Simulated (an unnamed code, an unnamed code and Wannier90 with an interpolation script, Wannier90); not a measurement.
# Settings in Wannier-interpolated G0W0: PbF2 (Aea2)

How do the Wannier model and the GW settings move the interpolated bands of PbF2 (Aea2)?

Main program and level: Wannier90 4.0.3; maximally localised Wannier functions from the overlaps of LDA states (plane waves, PAW).

**1. Starting point**

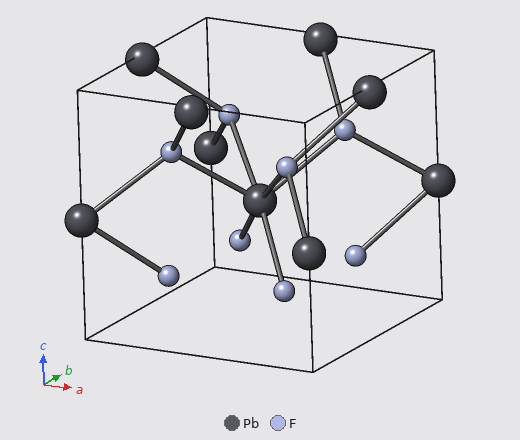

The cell as given, slightly off an axis (lead dark grey, fluorine light blue). This picture shows the conventional cell, with its axes. Some periodic images of atoms are drawn too.

The cell and positions are those that the Materials Project relaxed with its own functionals (PBE, PBE+U or r2SCAN), kept fixed. This is not the form that PbF2 usually takes at ambient conditions. Spin-orbit coupling is left out unless a step names it.

**2. Wannier model on 8×8×8, by Wannier90**

Localised functions give a small Hamiltonian that interpolates between mesh points at no cost.

w.win reads:

```
num_iter = 1200
conv_tol = 1.0e-8
conv_window = 5
dis_num_iter = 4000
dis_conv_tol = 1.0e-8
dis_mix_ratio = 0.7
write_hr = true
use_ws_distance = false
num_print_cycles = 50
! dft wannier90 interface
! projections by site (counted from 0) and shell: 2 2P, 3 2P, 4 2P, 5 2P, 0 6P, 1 6P
! states of the run's bands (counted from 1): 1-36
num_bands = 36
num_wann  = 18
dis_win_min = 0.32
dis_win_max = 13.95
dis_froz_min = 0.32
dis_froz_max = 10.95
guiding_centres = true

begin unit_cell_cart
Ang
                 6.024056                      0.0                      0.0
                      0.0                  3.00205                 3.011285
                      0.0                 -3.00205                 3.011285
end unit_cell_cart

begin atoms_frac
Pb                       0.5                 0.977479                 0.977479
Pb                       0.0                 0.477479                 0.477479
F                   0.764773                 0.973608                 0.458666
F                   0.235227                 0.458666                 0.973608
F                   0.735227                 0.473608                 0.958666
F                   0.264773                 0.958666                 0.473608
end atoms_frac

mp_grid = 8 8 8

[... the mesh's points ...]
```

Run with:

```bash
> OMP_NUM_THREADS=1 mpirun -n 8 wannier90.x w > wannier90.x.log
```

Numbers of over 12 decimals in the logs are rounded to 6 here.

Log:

```text
TEM
                                    ------

                              Lattice Vectors (Ang)
                    a_1     6.024056   0.000000   0.000000
                    a_2     0.000000   3.002050   3.011285
                    a_3     0.000000  -3.002050   3.011285

                   Unit Cell Volume:     108.91527  (Ang^3)

                        Reciprocal-Space Vectors (Ang^-1)
                    b_1     1.043016   0.000000  -0.000000
                    b_2    -0.000000   1.046482   1.043273
                    b_3     0.000000  -1.046482   1.043273

 *----------------------------------------------------------------------------*
 |   Site       Fractional Coordinate          Cartesian Coordinate (Ang)     |
 +----------------------------------------------------------------------------+
 | pb   1   0.50000   0.97748   0.97748   |    3.01203  -0.00000   5.88694    |
 | pb   2   0.00000   0.47748   0.47748   |    0.00000   0.00000   2.87565    |
 | f    1   0.76477   0.97361   0.45867   |    4.60704   1.54588   4.31299    |
 | f    2   0.23523   0.45867   0.97361   |    1.41702  -1.54588   4.31299    |
 | f    3   0.73523   0.47361   0.95867   |    4.42905  -1.45617   4.31299    |
 | f    4   0.26477   0.95867   0.47361   |    1.59501   1.45617   4.31299    |
 *----------------------------------------------------------------------------*
                                ------------
                                K-POINT GRID
                                ------------

             Grid size =  8 x  8 x  8      Total points =  512

 *---------------------------------- MAIN ------------------------------------*
 |  Number of Wannier Functions               :                18             |
 |  Number of Objective Wannier Functions     :                18             |
 |  Number of input Bloch states              :                36             |
 |  Output verbosity (1=low, 5=high)          :                 1             |
 |  Timing Level (1=low, 5=high)              :                 1             |
 |  Optimisation (0=memory, 3=speed)          :                 3             |
 |  Length Unit                               :               Ang             |
 |  Post-processing setup (write *.nnkp)      :                 F             |
 |  Using Gamma-only branch of algorithms     :                 F             |
 *----------------------------------------------------------------------------*
 *------------------------------- WANNIERISE ---------------------------------*
 |  Total number of iterations                :              1200             |
 |  Number of CG steps before reset           :                 5             |
 |  Trial step length for line search         :             2.000             |
 |  Convergence tolerence                     :         0.100E-07             |
[...]
------------------------------------------------------------------------------
 Initial State
  WF centre and spread    1  (  4.619177,  1.550550,  4.314123 )     0.94669909
  WF centre and spread    2  (  4.606263,  1.550601,  4.303802 )     0.94592958
  WF centre and spread    3  (  4.619281,  1.542903,  4.303626 )     0.94728868
[...]
Sum of centres and spreads ( 45.180420,  0.000000, 77.919035 )    28.29900499

      0     0.283E+02     0.0000000000       28.2990049934       0.60  <-- CONV
        O_D=      0.0202067 O_OD=      1.9471532 O_TOT=     28.2990050 <-- SPRD
 ------------------------------------------------------------------------------
 Cycle:      1
[...]
Sum of centres and spreads ( 45.180420,  0.000000, 77.918868 )    28.07323112

      1    -0.226E+00     0.2531727796       28.0732311207       0.63  <-- CONV
        O_D=      0.0185092 O_OD=      1.7230768 O_TOT=     28.0732311 <-- SPRD
 Delta: O_D= -0.1697466E-02 O_OD= -0.2240764E+00 O_TOT= -0.2257739E+00 <-- DLTA
 ------------------------------------------------------------------------------
 Cycle:     50
[...]
Sum of centres and spreads ( 45.180420,  0.000000, 77.918355 )    27.95540246

     50    -0.301E-07     0.0001672768       27.9554024588       1.69  <-- CONV
        O_D=      0.0159957 O_OD=      1.6077617 O_TOT=     27.9554025 <-- SPRD
 Delta: O_D= -0.1774022E-06 O_OD=  0.1472951E-06 O_TOT= -0.3010707E-07 <-- DLTA
 ------------------------------------------------------------------------------

             <<<     Delta < 1.000E-08  over  5 iterations     >>>
             <<< Wannierisation convergence criteria satisfied >>>

 Final State
[...]
WF centre and spread   17  ( -0.000000, -0.000000,  2.852402 )     2.81159902
  WF centre and spread   18  (  0.000000, -0.000000,  2.852448 )     2.79968801
  Sum of centres and spreads ( 45.180420,  0.000000, 77.918354 )    27.95540237

         Spreads (Ang^2)       Omega I      =    26.331645071
        ================       Omega D      =     0.015994708
                               Omega OD     =     1.607762594
    Final Spread (Ang^2)       Omega Total  =    27.955402372
 ------------------------------------------------------------------------------

 Writing checkpoint file w.chk... done

 *---------------------------------------------------------------------------*
 |                               PLOTTING                                    |
 *---------------------------------------------------------------------------*

 All done: wannier90 exiting
```

Numbers from this step:

| Property | Result |
| --- | --- |
| gauge-invariant spread | 26.33 Å² |
| diagonal spread | 0.01599 Å² |
| off-diagonal spread | 1.608 Å² |
| total spread | 27.96 Å² |
| disentanglement steps | 46 |
| r.m.s. interpolation error | 4.57e-4 eV |
| r.m.s. error near the gap | 5.52e-4 eV |

Near the gap the model misses directly solved bands by 0.6 meV r.m.s. and by 10 meV at most in the window tested. This tests the starting bands, not the corrections carried with them.

**3. Wannier model on 8×8×8, by the program's own minimiser**

This step: maximally localised Wannier functions, LDA, plane waves, PAW.

input.yaml reads:

```yaml
crystal:
  lattice:
    - [6.024056, 0.0, 0.0]
    - [0.0, 3.00205, 3.011285]
    - [0.0, -3.00205, 3.011285]
  atoms:
    - { symbol: Pb, position: [0.5, 0.977479, 0.977479] }
    - { symbol: Pb, position: [0.0, 0.477479, 0.477479] }
    - { symbol: F, position: [0.764773, 0.973608, 0.458666] }
    - { symbol: F, position: [0.235227, 0.458666, 0.973608] }
    - { symbol: F, position: [0.735227, 0.473608, 0.958666] }
    - { symbol: F, position: [0.264773, 0.958666, 0.473608] }
kpoints:
  mp_grid: { grid: [4, 4, 4] }
hamiltonian:
  xc: lda
scf:
  occupations: { method: fixed }
  n_extra_bands: 57
output:
  wannier:
    kmesh: [8, 8, 8]
    projections: [{ species: F, l: p, shell: 2 }, { species: Pb, l: p, shell: 6 }]
    minimise: true
    write_hr: true
    seedname: w
    conv_tol: 1.0e-06
    max_iter: 20000
    stability_check: false
    disentanglement:
      window: [0.32, 13.95]
      frozen_window: [0.32, 10.95]
      conv_tol: 1.0e-08
```

Run with:

```bash
> dft run input.yaml --threads 8 --pin off --max-ram 18432MiB --backend cpu --events-out ev --progress --plain --runs-dir out
```

Log:

```text
scf.n_extra_bands = 57 over 28 filled bands (N_el = 56.0): the run solves 85 bands
Engine: dft, aarch64-unknown-linux-gnu
Pseudopotentials: kind: paw
Pseudopotential: Pb, paw, valence charge 14, recommended cutoff 420 eV (normal), Pb.paw
Pseudopotential: F, paw, valence charge 7, recommended cutoff 420 eV (normal), F.paw
Functional definition: SPW92
  exchange = slater_x
  correlation = pw_c
Crystal: 6 atoms, lattice volume = 108.915 Å³
Basis set: ecut = 420 eV, 2145 PW (Γ)
Bands: 85, of which v1, the nominal top of the filled ones, is band 28 counted from 1 (27 counted from 0)
Symmetry: 4 space group operations
Space group: Aea2 (ITA 41), of the structure as read, at distance tolerance 4.8e-5 Å
k-points: 21 of 64 (time reversal used)
Non-local potential: Pb, projectors of the file, l = 0: 2, l = 1: 2, l = 2: 2, l = 3: 2
Non-local potential: F, projectors of the file, l = 0: 2, l = 1: 2, l = 2: 1
PAW form: soft (Blöchl's): semilocal exchange-correlation on the pseudo side does not see the compensation charge
PAW frozen core: Pb, regenerated for the run's functional, and the local potential with it (the file was generated under x = pbe(κ = 0.804, μ = 0.219515), c = pbe(β = 0.066725))
PAW frozen core: F, regenerated for the run's functional, and the local potential with it (the file was generated under x = pbe(κ = 0.804, μ = 0.219515), c = pbe(β = 0.066725))
PAW one-centre angular grid: Pb, 590 points (default); XC on 64 Gauss nodes
PAW one-centre angular grid: F, 110 points (default); XC on 64 Gauss nodes
[...]
SCF 1 converged in 6 iterations: F = -26382.258306 eV  dr2 = 5.92e-8
[...]
NSCF: frozen V_eff on 108 k-points
the Wannier pass solved 108 of the 512 points of its mesh, and has the states at the others by symmetry: states obtained by the crystal's operations at points that were solved too leave a residual of 4.51e-13 eV (read by the count's bands and the next), within 1.11e-5 eV
SCF converged after 6 iterations
Free energy (F): -26382.258306 eV
Harris-Foulkes:  -26382.258306 eV  (|F-HF|=3.82e-8)
Internal energy: -26382.258306 eV  (E = F + TS)
E sigma→0 (E₀):  -26382.258306 eV
Fermi energy:    3.906610 eV
--- Per-component energies (eV) ---
  E_band       = -293.816339
  E_kinetic    = 1386.488325
  E_local      = -4610.276268  (includes V_loc(G=0)·N_el)
  E_nonlocal   = 1011.021436
  E_hartree    = 1756.805913
  E_xc         = -749.822886
  E_vxc        = -669.826212  (∫ρ·V_xc dr)
  E_paw        = -20945.245644  (= ΣΔE_a)
  E_vpaw       = -924.842807  (= ΣTr[D̂ρ^β])
  E_aug_tail   = 0.008063  (compensation charges beyond the density's cutoff)
  E_ewald      = -4231.534825
  E_core_change = 0.297580  (= ΣΔE_core)
  E_smearing   = -0.000000  (= −TS)
  E_closure    = -0.000000  (closes the sum)
  Σ components = -26382.258306   (vs F -26382.258306, Δ=0.00e0)
--- Band table (eV; the first three rows and the last of 21) ---
  k-point 0: bands = [... 24 lower, 2.5226, 2.5534, 2.6112, 3.7321, 8.1450, 10.4150, 10.4792, 10.4798, ... 53 higher]
  k-point 1: bands = [... 24 lower, 2.4091, 2.5447, 2.8763, 3.8533, 8.9583, 9.5091, 10.2970, 10.6979, ... 53 higher]
  k-point 2: bands = [... 24 lower, 2.4739, 2.4739, 3.6898, 3.6898, 9.1725, 9.1725, 10.3918, 10.3918, ... 53 higher]
  k-point 20: bands = [... 24 lower, 2.6130, 2.6130, 3.9066, 3.9066, 9.7199, 9.7199, 9.7275, 9.7275, ... 53 higher]
Wannier search: line search 1 of at most 20000: gauge-dependent spread (as the search counts it) 1.7415709 Å², largest recent change 2.3e-1 Å² against conv_tol 1.0e-6 Å², 0 stops escaped
```

The job ended after 21 s (8 threads; peak memory 2.1 GiB).

Numbers from this step:

* gauge-invariant spread: 26.33 Å²
* diagonal spread: 0.01600 Å²
* off-diagonal spread: 1.608 Å²
* total spread: 27.96 Å²
* least projectability: 0.4696
* localisation steps: 41
* disentanglement steps: 41
* r.m.s. interpolation error: 4.58e-4 eV
* r.m.s. error near the gap: 5.52e-4 eV

Near the gap the model misses directly solved bands by 0.6 meV r.m.s. and by 10 meV at most in the window tested. This tests the starting bands, not the corrections carried with them.

Frozen up to 7.04 eV; above it the model need not follow the bands. Electronic bands along the path, in eV, zero at the valence-band top; v1 is the highest filled band, c1 the lowest empty one:

| point | v4 | v3 | v2 | v1 | c1 | c2 | c3 | c4 |
| --- | --- | --- | --- | --- | --- | --- | --- | --- |
| Γ | -1.38 | -1.35 | -1.30 | -0.17 | 4.24 | 6.51 | 6.57 | 6.57 |
| Y | -1.34 | -1.33 | -0.14 | -0.13 | 4.24 | 4.25 | 7.46 | 7.56 |
| C0 | -1.34 | -1.33 | -0.14 | -0.13 | 4.24 | 4.25 | 7.46 | 7.56 |
| jump to Σ0 | -1.34 | -1.33 | -0.14 | -0.13 | 4.24 | 4.25 | 7.46 | 7.56 |
| Γ | -1.38 | -1.35 | -1.30 | -0.17 | 4.24 | 6.51 | 6.57 | 6.57 |
| Z | -1.45 | -1.45 | -0.89 | -0.89 | 4.86 | 4.86 | 7.13 | 7.13 |
| A0 | -1.29 | -1.29 | 0.00 | 0.00 | 5.81 | 5.81 | 5.82 | 5.82 |
| jump to E0 | -1.29 | -1.29 | 0.00 | 0.00 | 5.81 | 5.81 | 5.82 | 5.82 |
| T | -1.29 | -1.29 | 0.00 | 0.00 | 5.81 | 5.81 | 5.82 | 5.82 |
| Y | -1.34 | -1.33 | -0.14 | -0.13 | 4.24 | 4.25 | 7.46 | 7.56 |
| jump to Γ | -1.38 | -1.35 | -1.30 | -0.17 | 4.24 | 6.51 | 6.57 | 6.57 |
| S | -1.43 | -1.43 | -0.22 | -0.22 | 5.27 | 5.27 | 6.49 | 6.49 |
| R | -1.90 | -1.90 | -0.02 | -0.02 | 4.83 | 4.83 | 7.29 | 7.29 |
| Z | -1.45 | -1.45 | -0.89 | -0.89 | 4.86 | 4.86 | 7.13 | 7.13 |
| T | -1.29 | -1.29 | 0.00 | 0.00 | 5.81 | 5.81 | 5.82 | 5.82 |

The same for Kohn-Sham, solved directly:

| point | v4 | v3 | v2 | v1 | c1 | c2 | c3 | c4 |
| --- | --- | --- | --- | --- | --- | --- | --- | --- |
| Γ | -1.38 | -1.35 | -1.30 | -0.17 | 4.24 | 6.51 | 6.57 | 6.57 |
| Y | -1.34 | -1.33 | -0.14 | -0.13 | 4.24 | 4.25 | 7.46 | 7.55 |
| C0 | -1.34 | -1.33 | -0.14 | -0.13 | 4.24 | 4.25 | 7.46 | 7.55 |
| Σ0 | -1.34 | -1.33 | -0.14 | -0.13 | 4.24 | 4.25 | 7.46 | 7.55 |
| Γ | -1.38 | -1.35 | -1.30 | -0.17 | 4.24 | 6.51 | 6.57 | 6.57 |
| Z | -1.45 | -1.45 | -0.89 | -0.89 | 4.86 | 4.86 | 7.13 | 7.13 |
| A0 | -1.29 | -1.29 | 0.00 | 0.00 | 5.81 | 5.81 | 5.82 | 5.82 |
| E0 | -1.29 | -1.29 | 0.00 | 0.00 | 5.81 | 5.81 | 5.82 | 5.82 |
| T | -1.29 | -1.29 | 0.00 | 0.00 | 5.81 | 5.81 | 5.82 | 5.82 |
| Y | -1.34 | -1.33 | -0.14 | -0.13 | 4.24 | 4.25 | 7.46 | 7.55 |
| Γ | -1.38 | -1.35 | -1.30 | -0.17 | 4.24 | 6.51 | 6.57 | 6.57 |
| S | -1.43 | -1.43 | -0.22 | -0.22 | 5.27 | 5.27 | 6.49 | 6.49 |
| R | -1.90 | -1.90 | -0.02 | -0.02 | 4.83 | 4.83 | 7.29 | 7.29 |
| Z | -1.45 | -1.45 | -0.89 | -0.89 | 4.86 | 4.86 | 7.13 | 7.13 |

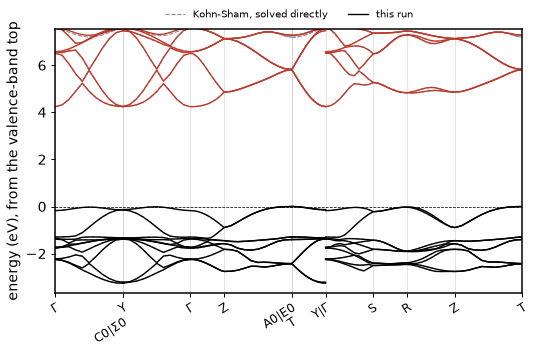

Electronic bands along the path; lines of filled and empty bands in two colours; dashed: Kohn-Sham, solved directly.

**4. Wannier model on 4×4×4, by Wannier90**

This step: maximally localised Wannier functions from the overlaps of LDA states (plane waves, PAW).

w.win: that of step 2 with these lines changed.

```diff
@@ -36,3 +36,3 @@
 
-mp_grid = 8 8 8
+mp_grid = 4 4 4
```

Run with:

```bash
> OMP_NUM_THREADS=1 mpirun -n 8 wannier90.x w > wannier90.x.log
```

Log:

```text
[banner, memory and clock lines left out]
TEM
                                    ------

                              Lattice Vectors (Ang)
                    a_1     6.024056   0.000000   0.000000
                    a_2     0.000000   3.002050   3.011285
                    a_3     0.000000  -3.002050   3.011285

                   Unit Cell Volume:     108.91527  (Ang^3)

                        Reciprocal-Space Vectors (Ang^-1)
                    b_1     1.043016   0.000000  -0.000000
                    b_2    -0.000000   1.046482   1.043273
                    b_3     0.000000  -1.046482   1.043273

 *----------------------------------------------------------------------------*
 |   Site       Fractional Coordinate          Cartesian Coordinate (Ang)     |
 +----------------------------------------------------------------------------+
 | pb   1   0.50000   0.97748   0.97748   |    3.01203  -0.00000   5.88694    |
 | pb   2   0.00000   0.47748   0.47748   |    0.00000   0.00000   2.87565    |
 | f    1   0.76477   0.97361   0.45867   |    4.60704   1.54588   4.31299    |
 | f    2   0.23523   0.45867   0.97361   |    1.41702  -1.54588   4.31299    |
 | f    3   0.73523   0.47361   0.95867   |    4.42905  -1.45617   4.31299    |
 | f    4   0.26477   0.95867   0.47361   |    1.59501   1.45617   4.31299    |
 *----------------------------------------------------------------------------*
                                ------------
                                K-POINT GRID
                                ------------

             Grid size =  4 x  4 x  4      Total points =   64

 *---------------------------------- MAIN ------------------------------------*
 |  Number of Wannier Functions               :                18             |
[...]
Delta: O_D=  0.2423762E-04 O_OD= -0.2913265E-03 O_TOT= -0.2670889E-03 <-- DLTA
 Cycle:   1200
[...]
Sum of centres and spreads ( 45.180429,  0.000880, 77.920683 )    26.47509978

   1200    -0.143E-02     0.0510370324       26.4750997774       3.42  <-- CONV
        O_D=      0.0208089 O_OD=      1.5600863 O_TOT=     26.4750998 <-- SPRD
 Delta: O_D=  0.4168242E-03 O_OD= -0.1846683E-02 O_TOT= -0.1429859E-02 <-- DLTA
 Final State
[...]
WF centre and spread   17  ( -0.000066,  0.000028,  2.852455 )     2.67093537
  WF centre and spread   18  ( -0.003694,  0.005258,  2.853409 )     2.62494127
  Sum of centres and spreads ( 45.180429,  0.000880, 77.920683 )    26.47509978

         Spreads (Ang^2)       Omega I      =    24.894204594
        ================       Omega D      =     0.020808934
                               Omega OD     =     1.560086250
    Final Spread (Ang^2)       Omega Total  =    26.475099777

 Writing checkpoint file w.chk... done

 *---------------------------------------------------------------------------*
 |                               PLOTTING                                    |
 *---------------------------------------------------------------------------*

 All done: wannier90 exiting
```

Frozen up to 7.04 eV; above it the model need not follow the bands. Electronic bands along the path, in eV, zero at the valence-band top; v1 is the highest filled band, c1 the lowest empty one:

(Unchanged from step 3.)

The same for Kohn-Sham, solved directly:

(Unchanged from step 3.)

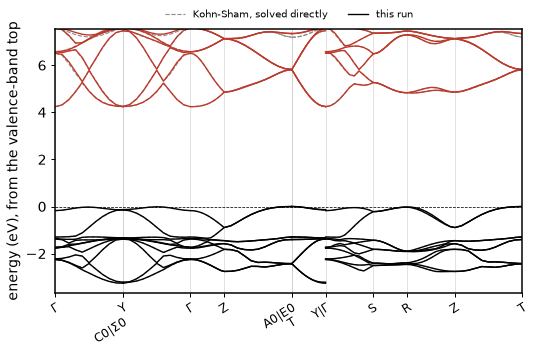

Electronic bands along the path; lines of filled and empty bands in two colours; dashed: Kohn-Sham, solved directly.

The loop ended before it converged.

(Part 1 of 2 ends here.)

[Paths, hosts, dates, memory and timing lines, banners, echoed tables and standing remarks are left out of the program output.]

[Logs are printed without paths, hosts, clocks, repeated set-up lines and the standing remarks that a program may print on its own settings, such as how far it seeks lower states.]

[Runs of the session that timed out or met a known fault of the program may be left out.]

[Hosts, paths, dates, database ids (printed as entryN), source tags and the programs' standing remarks are cut or masked in the printed files.]
